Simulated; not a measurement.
# Relaxation around Cd on the Al site in Al₂O₃

Cd on the Al site in Al₂O₃, a crystal with space group R3̄c: charge state −1, in a supercell of 80 atoms. The atoms were relaxed with PBEsol.

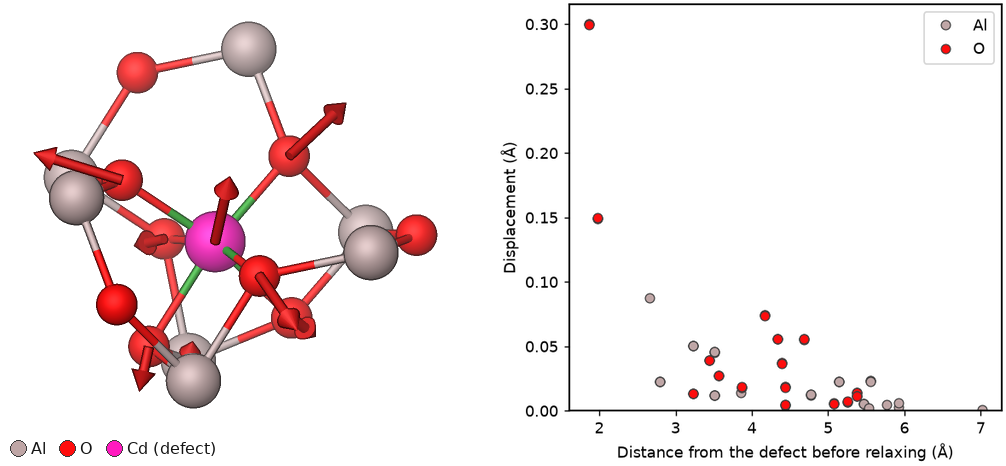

Left: the surroundings of the defect before relaxing, with arrows 5 times as long as the displacements. Right: how far each other atom moves.

The nearest neighbours of the Cd atom are six O. Their distance from it grows from 1.92 to 2.18 Å on average. Cd itself leaves the site's centre by 0.29 Å. The largest displacement of another atom is 0.30 Å; beyond 4.8 Å, half the shortest distance between a defect and its periodic image, no atom moves by more than 0.03 Å.

The run (relaxation of atoms, PBEsol, Al31CdO48, 80 atoms, charge -1, k-mesh 1×1×1, cutoff 420 eV) took 85 s on 4 threads of Arm Neoverse V1, shared host.
